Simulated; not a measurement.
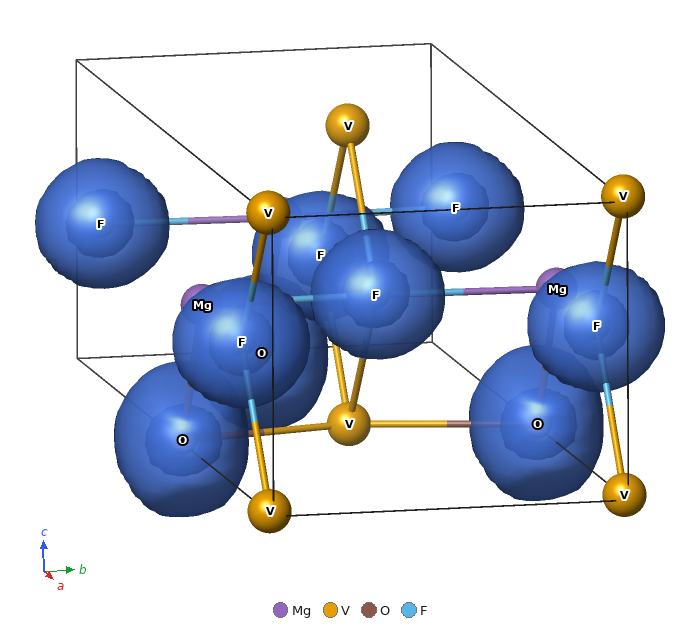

The picture shows: MgVOF₂. Isosurface of the electron localisation function at 0.75 (blue), seen slightly off an axis. Core shells and regions of very low density are left out. Sticks mark near contacts.

Space group Cm; a structure from a database of computed crystals, not necessarily the ambient phase; computed pressure about −2 GPa in this cell; spin-polarised.

Method: DFT PBE, scalar-relativistic, plane waves, PAW.

Core electrons are frozen (PAW), and the valence fields are smoothed inside the atomic spheres.

```cif
data_structure
_symmetry_space_group_name_H-M 'P 1'
_symmetry_Int_Tables_number 1
_cell_length_a 9.6080
_cell_length_b 4.1520
_cell_length_c 3.4499
_cell_angle_alpha 90.000
_cell_angle_beta 91.069
_cell_angle_gamma 90.000
_cell_volume 137.60
loop_
_atom_site_label
_atom_site_type_symbol
_atom_site_fract_x
_atom_site_fract_y
_atom_site_fract_z
_atom_site_occupancy
Mg1 Mg 0.63706 0.00000 0.51684 1
Mg2 Mg 0.13706 0.50000 0.51684 1
V1 V 0.97963 0.00000 0.00707 1
V2 V 0.47963 0.50000 0.00707 1
O1 O 0.53852 0.00000 0.01196 1
O2 O 0.03852 0.50000 0.01196 1
F1 F 0.84071 0.00000 0.49969 1
F2 F 0.34071 0.50000 0.49969 1
F3 F 0.62341 0.50000 0.51585 1
F4 F 0.12341 0.00000 0.51585 1
```

Question: Identify the bonds, lone pairs and shells in this picture.

Answer: The surface consists of four regions wrapped around F (the valence shell of each) and two regions wrapped around O (the valence shell of each), counted in one cell of 10 atoms. Any copies at cell faces, edges or corners count once.

Values along the shortest contacts:
Mg–F (1.96 Å): the ELF peaks at about 0.80 in the valence shell of F, 0.6 Å from its nucleus, and is about 0.25 at the midpoint; no localised pair shows between them. Mg–O (1.97 Å): the ELF peaks at about 0.85 in the valence shell of O, 0.7 Å from its nucleus, and is about 0.35 at the midpoint.

Time and hardware: the PBE single point behind this (5 atoms in its input) needed 4.7 min of wall time on one thread of AMD EPYC 7R13 (Zen 3), with a peak memory of 1.1 GiB. Command: `dft run input.yaml --threads 1 --pin off --max-ram 2560MiB --backend cpu --events-out ev --progress --plain --runs-dir out`. The host was shared with other jobs. The program was a development build.
